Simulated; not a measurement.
# Charge state +2 of V_S-H in ZnS (F-43m), part 2 of 2

Aim: the structure, spin and electronic states of V_S-H in ZnS (F-43m) with charge +2. The model is a cell of 54 host atoms with 1 S taken out and 1 H put in.

Plane-wave PAW DFT, r2SCAN; relaxation and single points of a defect supercell at fixed charge in a uniform background.

So far: The structure; Relaxation, r2SCAN.

### Step 2. Relaxation, r2SCAN (continued)

Level of this step: plane-wave PAW DFT, r2SCAN; relaxation of all atoms of a defect supercell at fixed charge in a uniform background; PAW set soft_1.

The steps of the relaxation:

| step | energy less that of the first step (eV) | largest force component (eV/Å) |
| --- | --- | --- |
| 1 | 0.0000 | 1.0394 |
| 2 | -0.6944 | 0.5270 |
| 3 | -0.9791 | 0.2368 |
| 4 | -0.9940 | 0.0836 |
| 5 | -0.9983 | 0.0223 |
| 6 | -0.9987 | 0.0130 |
| 7 | -0.9990 | 0.0128 |
| 8 | -1.0048 | 0.0576 |
| 9 | -1.0429 | 0.1509 |
| 10 | -1.0869 | 0.2023 |
| 11 | -1.1166 | 0.0611 |
| 12 | -1.1103 | 0.1027 |
| 13 | -1.1231 | 0.0230 |
| 14 | -1.1199 | 0.0697 |
| 15 | -1.1241 | 0.0093 |

Relaxation steps 12, 14 were tried and not accepted.

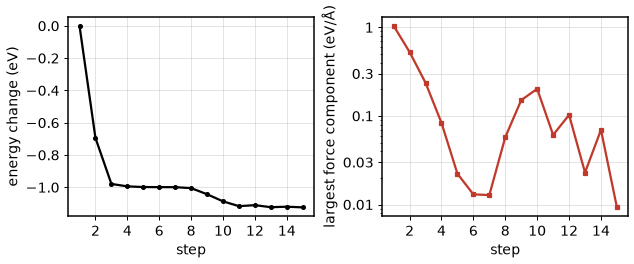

Energy and largest force along the relaxation.

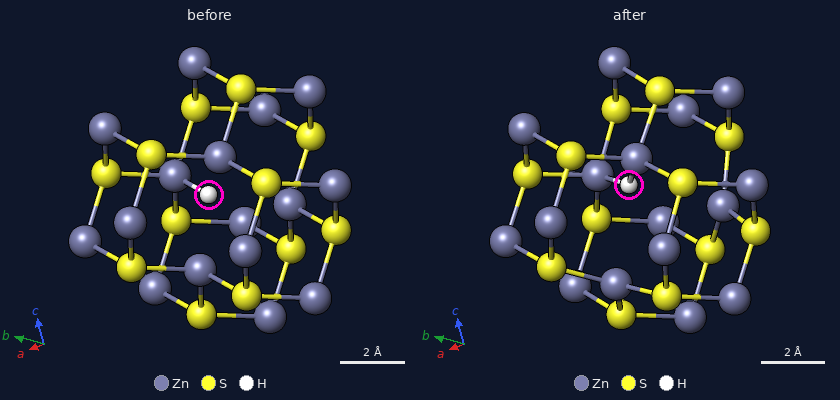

Before and after: the atoms that start within 5 Å of the centre. H54, which moves most, is ringed if it is among them.

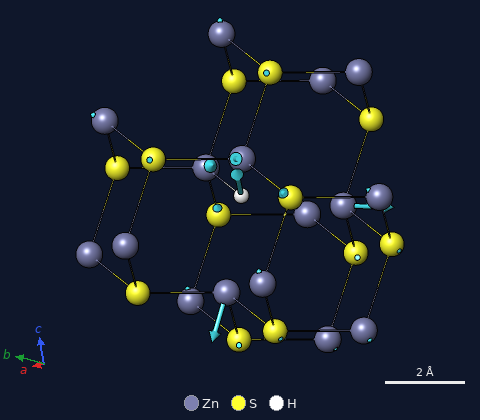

Displacements in the relaxation from the typed sites near the centre, exaggerated, the mean shift taken out; the longest in the cell stands for 0.60 Å.

The atoms that moved most (Å, from the sites as typed, ahead of the random displacement, the mean shift of all atoms taken out):

| atom | dx | dy | dz | length |
| --- | --- | --- | --- | --- |
| H54 | 0.308 | -0.365 | -0.358 | 0.597 |
| Zn28 | -0.299 | 0.283 | -0.270 | 0.492 |
| Zn32 | -0.296 | -0.272 | 0.282 | 0.491 |
| Zn16 | 0.020 | 0.179 | 0.182 | 0.256 |
| Zn34 | 0.006 | -0.167 | -0.167 | 0.236 |
| S45 | 0.066 | 0.105 | 0.106 | 0.164 |
| S27 | 0.059 | -0.073 | -0.074 | 0.120 |
| Zn40 | -0.051 | 0.046 | 0.003 | 0.069 |

The largest force component ends at 0.0093 eV/Å, within the tolerance of 0.02 eV/Å. The energy fell by 1.12 eV, counted from the randomly displaced start.

The atoms nearest to the centre after the run:

| atom | distance (Å) |
| --- | --- |
| H54 | 0.680 |
| Zn16 | 2.150 |
| Zn34 | 2.151 |
| Zn32 | 2.820 |
| Zn28 | 2.823 |
| S45 | 3.666 |
| S27 | 3.705 |
| S47 | 3.791 |
| S51 | 3.792 |
| S11 | 3.795 |
| S15 | 3.796 |
| S6 | 3.819 |
| S13 | 3.820 |
| S8 | 3.843 |
| S4 | 3.843 |
| S25 | 3.844 |

Neighbours of the added atoms: H54: Zn16 1.80, Zn34 1.80, Zn32 3.26 Å.

### Step 3. Single point

Defect states can disperse in a cell of this size, so the energy is taken again at a 2×2×2 shifted mesh, on the relaxed structure. This run also reports how far each state near the gap is spread, and the spin density at the nuclei.

The sampling is now a 2×2×2 shifted mesh.

The input, qp2_M1.point/input.yaml:

```yaml
crystal:
  checkpoint: "../qp2_M1.relax.run"
  host: checkpoint
total_charge: 2
basis:
  ecutwfc: 500
  xc_grid: 2
hamiltonian:
  xc: r2scan
  pseudopotentials: { kind: paw, paw: { folder: soft_1 } }
kpoints:
  mp_grid: { grid: [2, 2, 2], shift: [0.5, 0.5, 0.5] }
magnetization:
  spin_polarized: true
  initial_magnetization: 1
  spin_locking: { lock_magnetization: hard }
scf:
  occupations: { method: fermi_dirac, width: 0.01 }
  max_iter: 100
output:
  forces: true
  eigenvalues: true
  charged_corrections:
    epsilon: 6.09
    static_epsilon: 9.21
    defect_position: [0.25, 0.583333, 0.583333]
  eigenstates: { localisation: true }
  populations: true
  efg: {}
  band_densities: [{ bands: [v1, v1] }, { bands: [c1, c1] }]
  write_density: true
  write_potential: true
  volumetric_format: npy
  elf: true
checkpoint:
  read: "../qp2_M1.relax.run"
  write: "../qp2_M1.point.run"
  compress: false
  write_wavefunctions: false
  write_every: 100000
```

The run is started by

```console
dft run input.yaml --threads 4 --pin off --max-ram 15073MiB --backend cpu --events-out ev --progress --plain --runs-dir out
```

Numbers of over 12 decimals in the logs are rounded to 6 here.

Output:

```text
[...]
crystal.checkpoint: the structure is that of <dir>, a `relax` run, at its step 15: its result, under r2scan at a charge of 2 e; 54 atoms read, 0 with a starting moment; crystal.structure_sha256 for this input is
[...]
Crystal: 54 atoms, lattice volume = 1057.178 Å³
Basis set: ecut = 500 eV, 26813 PW (Γ), exchange–correlation on 180×180×180 points (8 copies of the dense FFT grid, shifted against one another)
Bands: 294, of which v1, the nominal top of the filled ones, is band 240 counted from 1 (239 counted from 0)
Symmetry: 1 space group operations
[...]
k-points: 4 of 8 (time reversal used)
[...]
Stability of the state it starts from, as read at its close in the collinear treatment: not read, because the mixer in use, unlike msr1, does not test its closes by its own steps (another_mixer); its run was given moments
Starting moments: Σ|m| = 1 μB on 54 of 54 sites; this step starts from the density that it was given
[...]
SCF iter  13: F=-113422.057883 eV  HF=-113422.057883 eV  |F-HF|=7.36e-9  |Δ(HF+E_count)|=   1.99e-8  Δρ=5.34e-7 (↑5.34e-7 ↓5.14e-7)  dr2=9.84e-9  dr2_τ=2.79e-11  dr2_m=2.78e-10  M=1.000 μB ∫|m|=1.129 μB  ethr=9.04e-12  ⟨swp⟩=8.0  Hψ=15252  notcnv=0
SCF 1 converged in 13 iterations: F = -113422.057883 eV  dr2 = 9.84e-9
[...]
this state was not tested for a lower state beside it, because the mixer in use, unlike msr1, does not test its closes by its own steps (another_mixer; see scf.mixing.algorithm and scf.lower_state_search)
SCF converged after 13 iterations
Magnetization: 1.0000 μB (240.0000 up, 239.0000 down)
Absolute magnetization: 1.1351 μB (∫|ρ↑−ρ↓|, with the PAW one-centre terms)
[...]
Per-site moments (μB) at R_I (Å): [(0.00665097, 0.955435), (0.024966, 0.955240), (0.00450314, 0.953497), [... 51 left out ...]
Free energy (F): -113422.057883 eV
[...]
Internal energy: -113422.053133 eV  (E = F + TS)
E sigma→0 (E₀):  -113422.055508 eV
Entropy (-TS):   -0.004750 eV (-0.088 meV/atom)
Fermi energy:    5.205203 (↑ 6.826455, ↓ 5.147505) eV
[...]
--- Forces (eV/Å), atoms counted from 1 ---
  atom   1  Zn    -0.01734666     0.02560681     0.04810074
  atom   2  S      0.01493915    -0.03524705    -0.06621558
  [... 8 atoms left out ...]
  atom  11  S      0.00618502    -0.02259228    -0.05403381
  [... 4 atoms left out ...]
  atom  16  Zn    -0.02153872     0.03263996     0.03059198
  [... 10 atoms left out ...]
  atom  27  S      0.00937959    -0.02849984    -0.05800769
  atom  28  Zn    -0.02013945     0.02227440    -0.04446647
  [... 3 atoms left out ...]
  atom  32  Zn    -0.02068640    -0.04282796     0.02893194
  [... 1 atom left out ...]
  atom  34  Zn     0.01280424    -0.01688685     0.00064038
  [... 10 atoms left out ...]
  atom  45  S      0.00046240    -0.03245593    -0.04991794
  [... 1 atom left out ...]
  atom  47  S     -0.00368887    -0.00372354    -0.04372509
  [... 3 atoms left out ...]
  atom  51  S     -0.00169915    -0.03102681    -0.00595212
  [... 2 atoms left out ...]
  atom  54  H      0.03542029     0.01856555     0.01398220
  max |Σ_I F_I| component: 1.18e-3 eV/Å
--- PAW observables at the nuclei: V_zz in 10²¹ V/m², potentials from the cell's mean, atoms counted from 1 ---
  [... 20 lines on atoms farther from the defect left out ...]
  atom  11  S  V_zz =    -1.099499   η = 0.2705   by run symmetry: allowed
            electrostatic potential = -1632.430317 V   contact ρ = 19865.895957 e/Å³   contact ρ_s (e/Å³): all electrons +0.061690, valence +0.053789
  [... 8 lines on atoms farther from the defect left out ...]
  atom  16  Zn V_zz =    +2.125559   η = 0.6501   by run symmetry: allowed
[...]
atom  27  S  V_zz =    +1.984640   η = 0.7796   by run symmetry: allowed
[...]
atom  28  Zn V_zz =   +15.496801   η = 0.0254   by run symmetry: allowed
[...]
atom  32  Zn V_zz =   +15.489803   η = 0.0276   by run symmetry: allowed
[...]
atom  34  Zn V_zz =    +2.263243   η = 0.6346   by run symmetry: allowed
[...]
atom  45  S  V_zz =    +1.915581   η = 0.8599   by run symmetry: allowed
[...]
atom  47  S  V_zz =    -1.250827   η = 0.5623   by run symmetry: allowed
[...]
atom  51  S  V_zz =    -1.234234   η = 0.5595   by run symmetry: allowed
[...]
atom  54  H  V_zz =    +0.674496   η = 0.2746   by run symmetry: allowed
[...]
--- Charged-cell corrections in eV (Makov–Payne, q = +2.000 e, ε = 6.090 of the electrons, 9.210 with the ions) ---
[...]
E_corr1          = +1.340772  (monopole, q²α_M/2εL)
  F Makov-Payne    = n/a  (the rows are of the electrons' constant alone; dft place-levels tells what screens the charge)
[...]
--- Band table (eV; the first three rows and the last of 8) ---
[...]
[... further k-points left out ...]
--- Löwdin populations: 54 sites ---
  site symbol       q [e]    m [muB]
     0     Zn     10.6646     0.0014
     1      S      7.0956     0.0388
  [... 8 atoms left out ...]
    10      S      7.0976     0.0380
  [... 4 atoms left out ...]
    15     Zn     10.6767     0.0001
  [... 10 atoms left out ...]
    26      S      7.0824     0.0380
    27     Zn     10.7012     0.0002
  [... 3 atoms left out ...]
    31     Zn     10.7011     0.0002
  [... 1 atom left out ...]
    33     Zn     10.6791     0.0002
  [... 10 atoms left out ...]
    44      S      7.0826     0.0380
  [... 1 atom left out ...]
    46      S      7.1012     0.0282
  [... 3 atoms left out ...]
    50      S      7.1015     0.0273
  [... 2 atoms left out ...]
    53      H      1.5851     0.0014
  spilling = 0.010233 (of n_electrons = 479.000000)
--- Band densities, each state counted as filled ---
  window                                       electrons  max residual (eV)  cut levels
  bands: [v1, v1]                    1.000000 + 1.000000             6.3e-5           0
  bands: [c1, c1]                    1.000000 + 1.000000             3.9e-4           0
```

Run time: 7.7 min. Hardware: 4 threads of Arm Neoverse V2, shared host; peak memory 8 GiB; 30 min of CPU time.

In the SCF lines HF is the Harris–Foulkes energy and dr2 the Hartree energy of the density residual, in eV; the loop may stop once dr2 is under the threshold and the program's other checks hold. Hψ counts applications of the Hamiltonian.

Under r2SCAN at a 2×2×2 shifted mesh the largest force component on this structure is 0.08 eV/Å.

States next to the filling edge at the first k-point, on the run's own zero (eigenstates.tsv). The participation number counts the atoms that a state is spread over, of 54; bands count from 0.

| spin | band | energy (eV) | occupation | participation | largest share on | share |
| --- | --- | --- | --- | --- | --- | --- |
| down | 232 | 4.686 | 1.00 | 28.4 | S33 | 0.07 |
| down | 233 | 4.701 | 1.00 | 31.8 | S2 | 0.08 |
| down | 234 | 4.730 | 1.00 | 36.9 | S47 | 0.04 |
| down | 235 | 4.841 | 1.00 | 41.3 | S53 | 0.05 |
| down | 236 | 4.893 | 1.00 | 38.2 | S51 | 0.05 |
| down | 237 | 4.910 | 1.00 | 38.9 | S27 | 0.04 |
| down | 238 | 5.294 | 0.00 | 35.4 | S53 | 0.05 |
| down | 239 | 5.316 | 0.00 | 35.9 | S53 | 0.05 |
| down | 240 | 8.405 | 0.00 | 31.8 | Zn34 | 0.08 |
| down | 241 | 8.858 | 0.00 | 33.9 | Zn34 | 0.08 |
| down | 242 | 9.121 | 0.00 | 15.0 | Zn28 | 0.13 |
| up | 234 | 4.682 | 1.00 | 36.9 | S47 | 0.04 |
| up | 235 | 4.823 | 1.00 | 41.3 | S53 | 0.05 |
| up | 236 | 4.842 | 1.00 | 38.1 | S51 | 0.05 |
| up | 237 | 4.858 | 1.00 | 39.0 | S27 | 0.05 |
| up | 238 | 5.235 | 1.00 | 36.0 | S53 | 0.04 |
| up | 239 | 5.257 | 1.00 | 36.5 | S53 | 0.04 |
| up | 240 | 8.395 | 0.00 | 31.8 | Zn34 | 0.08 |
| up | 241 | 8.849 | 0.00 | 33.7 | Zn34 | 0.08 |
| up | 242 | 9.113 | 0.00 | 15.0 | Zn28 | 0.13 |
| up | 243 | 9.362 | 0.00 | 48.9 | Zn44 | 0.04 |
| up | 244 | 9.469 | 0.00 | 32.2 | Zn28 | 0.11 |

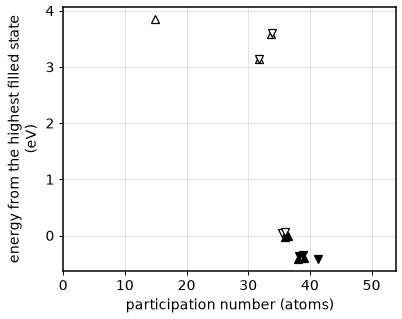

States next to the filling edge at the first k-point: energy against spread. Filled marks are occupied, open marks empty; triangles up and down are the spins.

Valence electrons by atom (Löwdin), nearest atoms first, with the excess over far atoms of the same element, which can also hold differences between inequivalent host sites (the log counts sites from 0):

| atom | distance from the centre (Å) | electrons | excess |
| --- | --- | --- | --- |
| H54 | 0.68 | 1.585 | - |
| Zn16 | 2.15 | 10.677 | 0.008 |
| Zn34 | 2.15 | 10.679 | 0.011 |
| Zn32 | 2.82 | 10.701 | 0.033 |
| Zn28 | 2.82 | 10.701 | 0.033 |
| S45 | 3.67 | 7.083 | -0.009 |
| S27 | 3.70 | 7.082 | -0.009 |
| S47 | 3.79 | 7.101 | 0.010 |

The atoms' spheres hold 0.76 of the 1 μB, none over 0.04 μB.

Contact couplings A = (2/3) μ0 ge μB gN μN ρs / (2S h), for each element's most abundant magnetic isotope:

| atom | isotope | distance from the centre (Å) | contact spin density (e/Å³) | A (MHz) |
| --- | --- | --- | --- | --- |
| Zn36 | 67Zn | 6.99 | -0.212 | -8.8 |
| Zn1 | 67Zn | 7.00 | -0.206 | -8.6 |
| Zn42 | 67Zn | 7.00 | -0.196 | -8.2 |
| Zn38 | 67Zn | 7.00 | -0.196 | -8.1 |
| Zn12 | 67Zn | 4.54 | -0.178 | -7.4 |
| Zn5 | 67Zn | 4.54 | -0.175 | -7.3 |
| Zn9 | 67Zn | 6.98 | -0.174 | -7.2 |
| Zn14 | 67Zn | 4.44 | -0.168 | -7.0 |
| Zn10 | 67Zn | 4.44 | -0.167 | -6.9 |
| Zn50 | 67Zn | 4.44 | -0.166 | -6.9 |

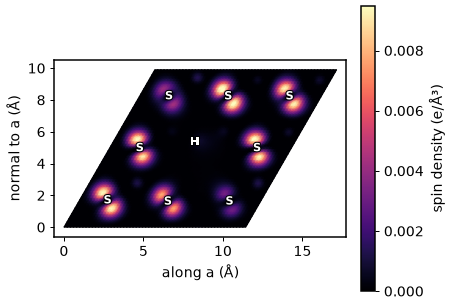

Spin density in the ac plane at fractional y = 0.583, through the centre, with atoms of S and H within 0.45 Å of it.

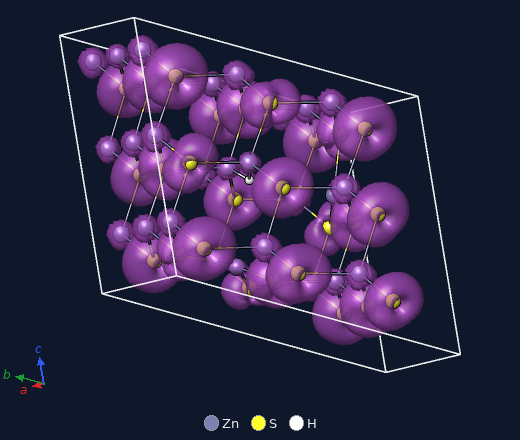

Surface of spin density = 0.0027 e/Å³, which holds about 70 % of the integral of its size.

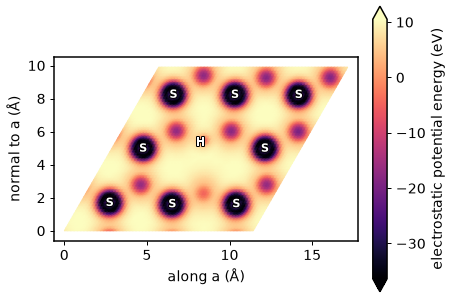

Electrostatic potential energy in the ac plane at fractional y = 0.583, through the centre, with atoms of S and H within 0.45 Å of it. With pseudopotentials it is smooth inside the atoms' cores, unlike the true potential.

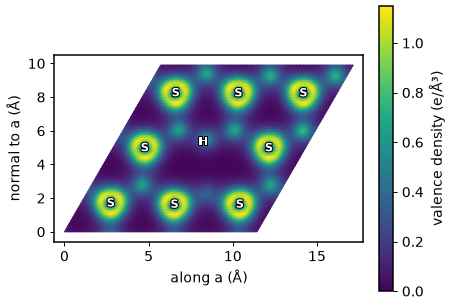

Valence density in the ac plane at fractional y = 0.583, through the centre, with atoms of S and H within 0.45 Å of it. It is the smooth field of the valence electrons, not physical close to the nuclei.

From the caveats of place-levels on the r2SCAN run of this state at a 2×2×2 shifted mesh, each cut to its opening words:

- charge +2 (1 μB): it parts from the run at its places by a charge that spreads by about 3 Å along one vector (1.6 Å or more is wide), by its potential at epsilon 6.09, taken for [...]
- charge +2 (1 μB): a band-filling correction moves a carrier to the host's band edge, which changes its energy by -0.428 eV
- charge +2 (1 μB): its moments are held at its close (magnetization.spin_locking), by a field of 0.055 eV a Bohr magneton, and its energy and levels are of the state that this [...]
- charge +2 (1 μB): flagged: stability check not made

### Step 4. Summary of results

| Item | Value |
| --- | --- |
| charge | +2 |
| total moment | 1.00 μB, locked in the input |
| energy gained in the first finished relaxation of this state as set up | 1.12 eV, from the start as set up |
| largest displacement from the places given at the start | 0.60 Å |
| atoms nearest to the centre | H 0.68, Zn 2.15, Zn 2.15, Zn 2.82, Zn 2.82, S 3.67, S 3.70 Å |
| states at the filling edge | filled in part |

What this shows: At charge +2 the cell relaxes by 1.12 eV from its start (a figure that depends in part on that start) in its first finished relaxation; after the last one (r2SCAN) atoms stand up to 0.60 Å from the places given at the start. place-levels (r2SCAN) holds charge +2 at 1 μB, and puts (+2/+1) at 0.00 eV (with band filling) above the valence top, with a gap of 2.70 eV. The energy fell by 1.124 eV from the randomly displaced start; against the sites as typed, H54 ends farthest off, by 0.60 Å, once the mean shift is taken out. Against a neutral run at the same places, place-levels reads the difference in charge as wide (3.04 Å where it is widest against the cell, wide from 1.62 Å); the carrier so read can be that of either run. Under r2SCAN at a 2×2×2 shifted mesh, some levels at the filling edge are filled in part, under a smearing of 0.01 eV. Under r2SCAN at a 2×2×2 shifted mesh, the place-levels run that reads this state adds a band-filling term of -0.43 eV, which it does where it finds carriers beyond a band edge of the host. Under r2SCAN the spin or a carrier reads as spread out; as far as it is, those hyperfine couplings shrink as the cell grows and aren't those of a centre alone. Limits: r2SCAN makes the gap too small and tends to spread out bound carriers.

[Logs are printed without paths, hosts, clocks, repeated set-up lines and the standing remarks that a program may print on its own settings, such as how far it seeks lower states.]

[Hosts, paths, dates, database ids (printed as entryN), source tags and the programs' standing remarks are cut or masked in the printed files.]

[A defect's name tells the site on which it was built; relaxed atoms can leave that site.]

[For some hosts the program warned that the k-mesh of the response run may be too coarse for force constants and the static dielectric constant; such warnings are not shown here.]
